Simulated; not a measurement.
## PtSe2: geometry relaxation (part 1 of 2)

System: PtSe2 (slab, 6 atoms in the cell).
Method: DFT PBE+D3(BJ), scalar-relativistic, plane waves, PAW, no spin polarisation.

The structure derives from an entry of the Crystallography Open Database. The input holds or restrains some coordinates. Forces given for the steps count only the free coordinates. Figures and captions count atoms from 1; the log counts them from 0 in places.

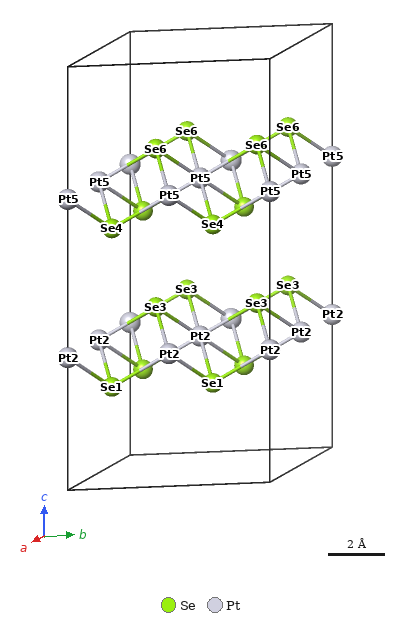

Fig. 1: The starting structure (ball-and-stick view of the 2 × 2 repeat of the cell, with the vacuum cut short, seen slightly off an axis; atoms are numbered from 1 in the order of the input). An atom can appear more than once, as a periodic image.

**Key numbers**

- outcome: converged under the restraints of the input
- electrons treated: 100
- free energy: −46926.9178 eV
- work function, top face: 4.62 eV
- work function, bottom face: 4.62 eV
- Fermi energy: 3.416 eV
- gap on the k-point mesh: 0.37 eV
- final volume: 271.31 Å³
- work function (upper face): 4.62 eV
- largest force (length of the vector) at the end, held atoms and coordinates included: 0.001 eV/Å
- hardware: 1 thread of AMD EPYC (Zen 3), 32 GiB of memory available, shared host
- wall time: 2.2 min
- peak memory: 0.57 GiB

**Notes**

Spin–orbit coupling is left out, which matters for Pt.

**Input**
```yaml
crystal:
  lattice:
    - [3.7069016985, 0.0, 0.0]
    - [-1.8534508492, 3.2102710402, 0.0]
    - [0.0, 0.0, 22.7988453851]
  atoms:
    - { symbol: Se, position: [0.6666666667, 0.3333333333, 0.1973784165] }
    - { symbol: Pt, position: [0.0, 0.0, 0.2556237931] }
    - { symbol: Se, position: [0.3333333333, 0.6666666667, 0.3134281294] }
    - { symbol: Se, position: [0.6666666667, 1.3333333333, 0.4503914246] }
    - { symbol: Pt, position: [0.0, 1.0, 0.5082012814] }
    - { symbol: Se, position: [0.3333333333, 1.6666666667, 0.5664437246] }
basis:
  ecutwfc: 420
kpoints:
  mp_grid: { grid: [9, 9, 1] }
hamiltonian:
  xc: pbe
  dispersion: d3bj
scf:
  occupations: { method: gaussian, width: 0.05 }
output:
  forces: true
  eigenvalues: true
  write_density: true
  write_potential: true
  elf: true
  volumetric_format: npy
relax:
  adjacent_minimum: "off"
  f_tol: 0.003
  max_steps: 20
  constraints: [{ site: 0 }, { sites: [1, 2, 3, 4, 5], fix: xy }]
efield:
  axis: 3
  dipole_correction: true
  ramp_width: 0.04
```

Launched with:
```bash
dft run input.yaml --threads 1 --pin off --max-ram 3072MiB --backend cpu --events-out ev --progress --plain --runs-dir out
```

**Log**
```
Engine: dft, x86_64-unknown-linux-gnu
Pseudopotentials: kind: paw
Pseudopotential: Se, paw, valence charge 16, recommended cutoff 420 eV (normal), Se.paw
Pseudopotential: Pt, paw, valence charge 18, recommended cutoff 420 eV (normal), Pt.paw
Functional definition: PBE
  parameter kappa = 0.804
  parameter beta = 0.06672455060314922
  exchange = pbe_x(kappa = kappa, mu = beta*pi^2/3)
  correlation = pbe_c(beta = beta)
Crystal: 6 atoms, lattice volume = 271.310 Å³
Basis set: ecut = 420 eV, 5357 PW (Γ), exchange–correlation on 50×50×320 points (8 copies of the dense FFT grid, shifted against one another)
Bands: 60, of which v1, the nominal top of the filled ones, is band 50 counted from 1 (49 counted from 0)
Symmetry: 6 space group operations
k-points: 12 of 81 (time reversal used)
Non-local potential: Se, projectors of the file, l = 0: 2, l = 1: 2, l = 2: 3, l = 3: 1
Non-local potential: Pt, projectors of the file, l = 0: 3, l = 1: 2, l = 2: 2, l = 3: 1
PAW form: soft (Blöchl's): semilocal exchange-correlation on the pseudo side does not see the compensation charge
PAW one-centre angular grid: Se, 590 points (default); XC on 64 Gauss nodes
PAW one-centre angular grid: Pt, 590 points (default); XC on 64 Gauss nodes
Initial density: superposition of atomic densities (neutral atoms: chi_scale 0, normalization atom), corrected by the library's trained network
Initial wavefunctions: pseudopotential atomic-orbital guess
Functional: x = pbe(κ = 0.804, μ = 0.2195149727645171), c = pbe(β = 0.06672455060314922)
SCF iter   1: F=—  HF=-46926.837568 eV  |F-HF|=—  |Δ(HF+E_count)|=         —  Δρ=2.21e-3  dr2=2.50e-2  ethr=1.77e-3  p=0.000 e·Å  D=1.67e-6 V/Å  ΔV_dip=-0.00 eV  dr2_dipole=1.03e-7  V_vac-E_F(+/−)=4.80/4.80 eV  ⟨swp⟩=7.8  Hψ=2844  notcnv=0  defer=3
efield: sawtooth ramp at fractional position 0.8619 (placed from the atoms, in the widest stretch of the axis that holds none; the zero of the levels goes with the place), width 0.0400; the density the first Hamiltonian is built on has a dipole p = 0.000 e·Å; the dipole correction subtracts the counter field D = 1.67e-6 V/Å, which shifts the + side's vacuum level by -0.00 eV against the − side's; the planar-averaged density in the ramp window peaks in size at 2.1e-5 e/Å³
preconditioner: auto → Resta (q_TF=auto, 2.310 Å⁻¹)  ε∞=3.5  [insulator: Δε(μ)=0.820 eV  Ē_g=9.530 eV  σ=0.050 eV  W_gap=1.00  n_scr=70 (ndim 8)  ℏωp=15.0 eV  f_vac=0.512  D(μ)=0.00/eV (n_scr^D=0)  ε∞_Penn≈3.5  vacuum switching on, ρ_ref=6.6e-3 e/Å³]
SCF iter   2: F=—  HF=-46926.836162 eV  |F-HF|=—  |Δ(HF+E_count)|=   1.41e-3  Δρ=1.36e-3  dr2=2.03e-2  ethr=2.50e-5  p=0.000 e·Å  D=5.93e-5 V/Å  ΔV_dip=-0.00 eV  dr2_dipole=6.94e-7  V_vac-E_F(+/−)=4.89/4.89 eV  ⟨swp⟩=2.0  Hψ=1107  notcnv=0  defer=69
SCF iter   3: F=—  HF=-46926.834617 eV  |F-HF|=—  |Δ(HF+E_count)|=   1.55e-3  Δρ=7.01e-4  dr2=2.01e-3  ethr=2.03e-5  p=-0.000 e·Å  D=-1.45e-5 V/Å  ΔV_dip=0.00 eV  dr2_dipole=7.71e-8  V_vac-E_F(+/−)=4.84/4.84 eV  ⟨swp⟩=2.0  Hψ=734  notcnv=0  defer=69
SCF iter   4: F=—  HF=-46926.834904 eV  |F-HF|=—  |Δ(HF+E_count)|=   2.87e-4  Δρ=4.30e-4  dr2=8.37e-4  ethr=2.01e-6  p=0.000 e·Å  D=3.72e-5 V/Å  ΔV_dip=-0.00 eV  dr2_dipole=2.48e-7  V_vac-E_F(+/−)=4.85/4.85 eV  ⟨swp⟩=2.0  Hψ=872  notcnv=0  defer=69
SCF iter   5: F=—  HF=-46926.834886 eV  |F-HF|=—  |Δ(HF+E_count)|=   1.82e-5  Δρ=8.49e-5  dr2=2.05e-5  ethr=8.37e-7  p=-0.000 e·Å  D=-1.46e-5 V/Å  ΔV_dip=0.00 eV  dr2_dipole=8.32e-8  V_vac-E_F(+/−)=4.84/4.84 eV  ⟨swp⟩=2.0  Hψ=854  notcnv=0  defer=69
SCF iter   6: F=—  HF=-46926.834937 eV  |F-HF|=—  |Δ(HF+E_count)|=   5.11e-5  Δρ=3.34e-5  dr2=7.40e-6  ethr=2.05e-8  p=0.000 e·Å  D=1.09e-4 V/Å  ΔV_dip=-0.00 eV  dr2_dipole=2.57e-6  V_vac-E_F(+/−)=4.85/4.85 eV  ⟨swp⟩=2.3  Hψ=925  notcnv=0  defer=69
SCF iter   7: F=—  HF=-46926.834940 eV  |F-HF|=—  |Δ(HF+E_count)|=   2.96e-6  Δρ=2.77e-5  dr2=1.39e-5  ethr=7.40e-9  p=-0.000 e·Å  D=-1.82e-4 V/Å  ΔV_dip=0.00 eV  dr2_dipole=7.73e-6  V_vac-E_F(+/−)=4.85/4.85 eV  ⟨swp⟩=2.0  Hψ=856  notcnv=0  defer=69
SCF iter   8: F=—  HF=-46926.834939 eV  |F-HF|=—  |Δ(HF+E_count)|=   1.12e-6  Δρ=1.21e-5  dr2=6.36e-7  ethr=7.40e-9  p=-0.000 e·Å  D=-2.03e-5 V/Å  ΔV_dip=0.00 eV  dr2_dipole=1.14e-7  V_vac-E_F(+/−)=4.85/4.85 eV  ⟨swp⟩=2.0  Hψ=738  notcnv=0  defer=69
iter 9 did not close the SCF: its close was put off until two iterations running show no level that it waits for move by more than its bar (scf_convergence_deferred on its scf_iter line)
SCF iter   9: F=-46926.834939 eV  HF=-46926.834939 eV  |F-HF|=1.81e-8  |Δ(HF+E_count)|=   3.90e-7  Δρ=2.61e-6  dr2=2.55e-8  ethr=2.25e-10  p=-0.000 e·Å  D=-1.68e-6 V/Å  ΔV_dip=0.00 eV  dr2_dipole=5.37e-9  V_vac-E_F(+/−)=4.85/4.85 eV  ⟨swp⟩=18.7  Hψ=5746  notcnv=0
iter 10 did not close the SCF: its close was put off until two iterations running show no level that it waits for move by more than its bar (scf_convergence_deferred on its scf_iter line)
SCF iter  10: F=-46926.834939 eV  HF=-46926.834939 eV  |F-HF|=6.75e-9  |Δ(HF+E_count)|=   3.48e-8  Δρ=9.56e-7  dr2=2.23e-9  ethr=2.55e-11  p=0.000 e·Å  D=2.48e-6 V/Å  ΔV_dip=-0.00 eV  dr2_dipole=1.15e-12  V_vac-E_F(+/−)=4.85/4.85 eV  ⟨swp⟩=8.6  Hψ=4383  notcnv=0
SCF iter  11: F=-46926.834939 eV  HF=-46926.834939 eV  |F-HF|=1.27e-9  |Δ(HF+E_count)|=   8.06e-9  Δρ=5.94e-7  dr2=1.77e-9  ethr=2.23e-12  p=0.000 e·Å  D=2.45e-6 V/Å  ΔV_dip=-0.00 eV  dr2_dipole=3.69e-12  V_vac-E_F(+/−)=4.85/4.85 eV  ⟨swp⟩=7.5  Hψ=4316  notcnv=0
SCF 1 converged in 11 iterations: F = -46926.834939 eV  dr2 = 1.77e-9
  greatest PAW one-centre occupation: 1.000 electrons in one spin orbital (limit 2), on the Pt atom at site 1 (counted from 0), in its partial waves of l = 0
relax step   1: F+E_penalty+E_count = -46926.83493913 eV  Δ(F+E_penalty+E_count) = +0.000e0 eV  max|allowed force component| = 1.050e-1 eV/Å  Δτ_max = 0.0000 Å  (11 SCF iters, dr2 threshold 2.25e-7 eV, accepted)
Initial density: handed on by an earlier stage of this run
Initial wavefunctions: those handed on with the density
iter 1 solved again at ethr=1.89e-4 eV; its pass at ethr=3.10e-3 eV (dr2=1.89e-1 eV) is discarded
SCF iter   1: F=—  HF=-46926.868899 eV  |F-HF|=—  |Δ(HF+E_count)|=         —  Δρ=1.76e-2  dr2=1.87e-1  ethr=1.89e-4  p=-0.000 e·Å  D=-8.92e-6 V/Å  ΔV_dip=0.00 eV  dr2_dipole=6.46e-4  V_vac-E_F(+/−)=4.78/4.78 eV  ⟨swp⟩=1.8  Hψ=2548  notcnv=0  defer=71
efield: sawtooth ramp at fractional position 0.8619 (handed on by an earlier solve), width 0.0400; the density the first Hamiltonian is built on has a dipole p = -0.000 e·Å; the dipole correction subtracts the counter field D = -8.92e-6 V/Å, which shifts the + side's vacuum level by +0.00 eV against the − side's; the planar-averaged density in the ramp window peaks in size at 1.3e-5 e/Å³
preconditioner: auto → Resta (q_TF=auto, 2.310 Å⁻¹)  ε∞=3.5  [insulator: Δε(μ)=0.649 eV  Ē_g=9.511 eV  σ=0.050 eV  W_gap=1.00  n_scr=70 (ndim 8)  ℏωp=15.0 eV  f_vac=0.517  D(μ)=0.00/eV (n_scr^D=0)  ε∞_Penn≈3.5  vacuum switching on, ρ_ref=6.6e-3 e/Å³]
SCF iter   2: F=—  HF=-46926.862316 eV  |F-HF|=—  |Δ(HF+E_count)|=   6.58e-3  Δρ=8.99e-3  dr2=5.42e-2  ethr=1.87e-4  p=0.006 e·Å  D=4.08e-3 V/Å  ΔV_dip=-0.09 eV  dr2_dipole=2.96e-3  V_vac-E_F(+/−)=4.76/4.85 eV  ⟨swp⟩=2.0  Hψ=884  notcnv=0  defer=71
SCF iter   3: F=—  HF=-46926.876818 eV  |F-HF|=—  |Δ(HF+E_count)|=   1.45e-2  Δρ=3.62e-3  dr2=1.41e-1  ethr=5.42e-5  p=-0.020 e·Å  D=-1.34e-2 V/Å  ΔV_dip=0.31 eV  dr2_dipole=6.10e-2  V_vac-E_F(+/−)=4.89/4.59 eV  ⟨swp⟩=2.0  Hψ=1212  notcnv=0  defer=71  recentre
SCF iter   4: F=—  HF=-46926.865542 eV  |F-HF|=—  |Δ(HF+E_count)|=   1.13e-2  Δρ=1.03e-3  dr2=9.94e-3  ethr=5.42e-5  p=0.008 e·Å  D=5.40e-3 V/Å  ΔV_dip=-0.12 eV  dr2_dipole=5.22e-3  V_vac-E_F(+/−)=4.72/4.84 eV  ⟨swp⟩=2.0  Hψ=887  notcnv=0  defer=71
SCF iter   5: F=—  HF=-46926.864592 eV  |F-HF|=—  |Δ(HF+E_count)|=   9.50e-4  Δρ=4.14e-4  dr2=6.10e-4  ethr=9.94e-6  p=0.001 e·Å  D=3.44e-4 V/Å  ΔV_dip=-0.01 eV  dr2_dipole=4.29e-5  V_vac-E_F(+/−)=4.78/4.79 eV  ⟨swp⟩=1.4  Hψ=809  notcnv=0  defer=72
SCF iter   6: F=—  HF=-46926.864739 eV  |F-HF|=—  |Δ(HF+E_count)|=   1.47e-4  Δρ=2.37e-4  dr2=8.35e-4  ethr=6.10e-7  p=0.001 e·Å  D=7.62e-4 V/Å  ΔV_dip=-0.02 eV  dr2_dipole=1.85e-5  V_vac-E_F(+/−)=4.77/4.79 eV  ⟨swp⟩=2.0  Hψ=877  notcnv=0  defer=72
SCF iter   7: F=—  HF=-46926.864680 eV  |F-HF|=—  |Δ(HF+E_count)|=   5.93e-5  Δρ=7.64e-5  dr2=1.17e-5  ethr=6.10e-7  p=0.001 e·Å  D=4.44e-4 V/Å  ΔV_dip=-0.01 eV  dr2_dipole=1.04e-7  V_vac-E_F(+/−)=4.78/4.79 eV  ⟨swp⟩=2.0  Hψ=737  notcnv=0  defer=72
SCF iter   8: F=—  HF=-46926.864686 eV  |F-HF|=—  |Δ(HF+E_count)|=   6.47e-6  Δρ=4.03e-5  dr2=8.10e-6  ethr=1.17e-8  p=0.000 e·Å  D=3.14e-4 V/Å  ΔV_dip=-0.01 eV  dr2_dipole=1.82e-9  V_vac-E_F(+/−)=4.78/4.79 eV  ⟨swp⟩=2.8  Hψ=1344  notcnv=0  defer=72
SCF iter   9: F=-46926.864686 eV  HF=-46926.864686 eV  |F-HF|=1.90e-8  |Δ(HF+E_count)|=   4.83e-7  Δρ=1.19e-5  dr2=4.80e-7  ethr=6.89e-10  p=0.000 e·Å  D=2.83e-4 V/Å  ΔV_dip=-0.01 eV  dr2_dipole=6.04e-9  V_vac-E_F(+/−)=4.78/4.79 eV  ⟨swp⟩=17.2  Hψ=6105  notcnv=0
SCF 2 converged in 9 iterations: F = -46926.864686 eV  dr2 = 4.80e-7
[... from here on the iterations of each SCF are left out, up to the last one ...]
relax step   2: F+E_penalty+E_count = -46926.86468556 eV  Δ(F+E_penalty+E_count) = -2.975e-2 eV  max|allowed force component| = 1.382e-1 eV/Å  Δτ_max = 0.1963 Å  (9 SCF iters, dr2 threshold 6.89e-7 eV, accepted)
efield: sawtooth ramp at fractional position 0.8619 (handed on by an earlier solve), width 0.0400; the density the first Hamiltonian is built on has a dipole p = 0.000 e·Å; the dipole correction subtracts the counter field D = 2.93e-4 V/Å, which shifts the + side's vacuum level by -0.01 eV against the − side's; the planar-averaged density in the ramp window peaks in size at 2.6e-5 e/Å³
preconditioner: auto → Resta (q_TF=auto, 2.310 Å⁻¹)  ε∞=3.4  [insulator: Δε(μ)=0.545 eV  Ē_g=9.556 eV  σ=0.050 eV  W_gap=1.00  n_scr=70 (ndim 8)  ℏωp=15.0 eV  f_vac=0.524  D(μ)=0.00/eV (n_scr^D=0)  ε∞_Penn≈3.4  vacuum switching on, ρ_ref=6.6e-3 e/Å³]
SCF 3 converged in 9 iterations: F = -46926.892927 eV  dr2 = 9.18e-7
relax step   3: F+E_penalty+E_count = -46926.89292738 eV  Δ(F+E_penalty+E_count) = -2.824e-2 eV  max|allowed force component| = 7.156e-2 eV/Å  Δτ_max = 0.1973 Å  (9 SCF iters, dr2 threshold 1.19e-6 eV, accepted)
efield: sawtooth ramp at fractional position 0.8619 (handed on by an earlier solve), width 0.0400; the density the first Hamiltonian is built on has a dipole p = 0.000 e·Å; the dipole correction subtracts the counter field D = 2.25e-4 V/Å, which shifts the + side's vacuum level by -0.01 eV against the − side's; the planar-averaged density in the ramp window peaks in size at 6.2e-6 e/Å³
preconditioner: auto → Resta (q_TF=auto, 2.310 Å⁻¹)  ε∞=3.4  [insulator: Δε(μ)=0.436 eV  Ē_g=9.595 eV  σ=0.050 eV  W_gap=1.00  n_scr=70 (ndim 8)  ℏωp=15.0 eV  f_vac=0.532  D(μ)=0.00/eV (n_scr^D=0)  ε∞_Penn≈3.4  vacuum switching on, ρ_ref=6.7e-3 e/Å³]
SCF 4 converged in 9 iterations: F = -46926.911860 eV  dr2 = 9.11e-7
relax step   4: F+E_penalty+E_count = -46926.91186020 eV  Δ(F+E_penalty+E_count) = -1.893e-2 eV  max|allowed force component| = 3.373e-2 eV/Å  Δτ_max = 0.1919 Å  (9 SCF iters, dr2 threshold 1.37e-6 eV, accepted)
efield: sawtooth ramp at fractional position 0.8619 (handed on by an earlier solve), width 0.0400; the density the first Hamiltonian is built on has a dipole p = 0.000 e·Å; the dipole correction subtracts the counter field D = 1.66e-4 V/Å, which shifts the + side's vacuum level by -0.00 eV against the − side's; the planar-averaged density in the ramp window peaks in size at 2.2e-5 e/Å³
preconditioner: auto → Resta (q_TF=auto, 2.310 Å⁻¹)  ε∞=3.4  [insulator: Δε(μ)=0.395 eV  Ē_g=9.624 eV  σ=0.050 eV  W_gap=1.00  n_scr=70 (ndim 8)  ℏωp=15.0 eV  f_vac=0.536  D(μ)=0.00/eV (n_scr^D=0)  ε∞_Penn≈3.4  vacuum switching on, ρ_ref=6.7e-3 e/Å³]
SCF 5 converged in 10 iterations: F = -46926.916583 eV  dr2 = 1.19e-8
relax step   5: F+E_penalty+E_count = -46926.91658321 eV  Δ(F+E_penalty+E_count) = -4.723e-3 eV  max|allowed force component| = 1.427e-2 eV/Å  Δτ_max = 0.0881 Å  (10 SCF iters, dr2 threshold 2.53e-7 eV, accepted)
efield: sawtooth ramp at fractional position 0.8619 (handed on by an earlier solve), width 0.0400; the density the first Hamiltonian is built on has a dipole p = 0.000 e·Å; the dipole correction subtracts the counter field D = 2.78e-5 V/Å, which shifts the + side's vacuum level by -0.00 eV against the − side's; the planar-averaged density in the ramp window peaks in size at 2.3e-5 e/Å³
preconditioner: auto → Resta (q_TF=auto, 2.310 Å⁻¹)  ε∞=3.4  [insulator: Δε(μ)=0.365 eV  Ē_g=9.644 eV  σ=0.050 eV  W_gap=1.00  n_scr=70 (ndim 8)  ℏωp=15.0 eV  f_vac=0.539  D(μ)=0.00/eV (n_scr^D=0)  ε∞_Penn≈3.4  vacuum switching on, ρ_ref=6.7e-3 e/Å³]
SCF 6 converged in 10 iterations: F = -46926.917742 eV  dr2 = 1.10e-8
relax step   6: F+E_penalty+E_count = -46926.91774151 eV  Δ(F+E_penalty+E_count) = -1.158e-3 eV  max|allowed force component| = 1.288e-2 eV/Å  Δτ_max = 0.0811 Å  (10 SCF iters, dr2 threshold 3.64e-8 eV, accepted)
efield: sawtooth ramp at fractional position 0.8619 (handed on by an earlier solve), width 0.0400; the density the first Hamiltonian is built on has a dipole p = 0.000 e·Å; the dipole correction subtracts the counter field D = 1.32e-5 V/Å, which shifts the + side's vacuum level by -0.00 eV against the − side's; the planar-averaged density in the ramp window peaks in size at 2.4e-5 e/Å³
preconditioner: auto → Resta (q_TF=auto, 2.310 Å⁻¹)  ε∞=3.4  [insulator: Δε(μ)=0.373 eV  Ē_g=9.646 eV  σ=0.050 eV  W_gap=1.00  n_scr=70 (ndim 8)  ℏωp=15.0 eV  f_vac=0.538  D(μ)=0.00/eV (n_scr^D=0)  ε∞_Penn≈3.4  vacuum switching on, ρ_ref=6.7e-3 e/Å³]
SCF 7 converged in 8 iterations: F = -46926.917797 eV  dr2 = 6.41e-9
relax step   7: F+E_penalty+E_count = -46926.91779747 eV  Δ(F+E_penalty+E_count) = -5.596e-5 eV  max|allowed force component| = 8.789e-3 eV/Å  Δτ_max = 0.0101 Å  (8 SCF iters, accepted)
SCF iter   1: F=—  HF=-46926.917742 eV  |F-HF|=—  |Δ(HF+E_count)|=         —  Δρ=4.22e-4  dr2=1.01e-4  ethr=1.08e-6  p=-0.000 e·Å  D=-1.88e-5 V/Å  ΔV_dip=0.00 eV  dr2_dipole=7.17e-8  V_vac-E_F(+/−)=4.62/4.62 eV  ⟨swp⟩=2.2  Hψ=1235  notcnv=0  defer=67
efield: sawtooth ramp at fractional position 0.8619 (handed on by an earlier solve), width 0.0400; the density the first Hamiltonian is built on has a dipole p = -0.000 e·Å; the dipole correction subtracts the counter field D = -1.88e-5 V/Å, which shifts the + side's vacuum level by +0.00 eV against the − side's; the planar-averaged density in the ramp window peaks in size at 2.4e-5 e/Å³
preconditioner: auto → Resta (q_TF=auto, 2.310 Å⁻¹)  ε∞=3.4  [insulator: Δε(μ)=0.372 eV  Ē_g=9.643 eV  σ=0.050 eV  W_gap=1.00  n_scr=70 (ndim 8)  ℏωp=15.0 eV  f_vac=0.538  D(μ)=0.00/eV (n_scr^D=0)  ε∞_Penn≈3.4  vacuum switching on, ρ_ref=6.7e-3 e/Å³]
SCF iter   2: F=—  HF=-46926.917744 eV  |F-HF|=—  |Δ(HF+E_count)|=   1.69e-6  Δρ=2.21e-4  dr2=2.75e-5  ethr=1.01e-7  p=0.000 e·Å  D=2.22e-5 V/Å  ΔV_dip=-0.00 eV  dr2_dipole=8.18e-7  V_vac-E_F(+/−)=4.62/4.62 eV  ⟨swp⟩=2.0  Hψ=979  notcnv=0  defer=67
SCF iter   3: F=—  HF=-46926.917817 eV  |F-HF|=—  |Δ(HF+E_count)|=   7.32e-5  Δρ=6.04e-5  dr2=1.18e-4  ethr=2.75e-8  p=-0.001 e·Å  D=-4.13e-4 V/Å  ΔV_dip=0.01 eV  dr2_dipole=6.18e-5  V_vac-E_F(+/−)=4.63/4.62 eV  ⟨swp⟩=2.0  Hψ=1164  notcnv=0  defer=67
SCF iter   4: F=—  HF=-46926.917808 eV  |F-HF|=—  |Δ(HF+E_count)|=   8.45e-6  Δρ=1.53e-5  dr2=4.21e-6  ethr=2.75e-8  p=0.000 e·Å  D=6.10e-5 V/Å  ΔV_dip=-0.00 eV  dr2_dipole=1.93e-6  V_vac-E_F(+/−)=4.62/4.62 eV  ⟨swp⟩=2.0  Hψ=793  notcnv=0  defer=67
SCF iter   5: F=—  HF=-46926.917808 eV  |F-HF|=—  |Δ(HF+E_count)|=   1.72e-7  Δρ=9.96e-6  dr2=1.66e-6  ethr=4.21e-9  p=-0.000 e·Å  D=-1.87e-5 V/Å  ΔV_dip=0.00 eV  dr2_dipole=2.34e-8  V_vac-E_F(+/−)=4.62/4.62 eV  ⟨swp⟩=2.0  Hψ=764  notcnv=0  defer=67
SCF iter   6: F=—  HF=-46926.917808 eV  |F-HF|=—  |Δ(HF+E_count)|=   1.19e-7  Δρ=3.50e-6  dr2=4.53e-8  ethr=1.66e-9  p=-0.000 e·Å  D=-9.05e-6 V/Å  ΔV_dip=0.00 eV  dr2_dipole=4.75e-10  V_vac-E_F(+/−)=4.62/4.62 eV  ⟨swp⟩=2.0  Hψ=713  notcnv=0  defer=67
SCF iter   7: F=-46926.917808 eV  HF=-46926.917808 eV  |F-HF|=1.96e-9  |Δ(HF+E_count)|=   5.09e-9  Δρ=1.61e-6  dr2=6.26e-9  ethr=3.60e-11  p=-0.000 e·Å  D=-4.66e-6 V/Å  ΔV_dip=0.00 eV  dr2_dipole=5.18e-11  V_vac-E_F(+/−)=4.62/4.62 eV  ⟨swp⟩=14.4  Hψ=5096  notcnv=0
SCF 8 converged in 7 iterations: F = -46926.917808 eV  dr2 = 6.26e-9
relax step   8: F+E_penalty+E_count = -46926.91780815 eV  Δ(F+E_penalty+E_count) = -1.068e-5 eV  max|allowed force component| = 1.348e-3 eV/Å  Δτ_max = 0.0047 Å  (7 SCF iters, accepted)
```
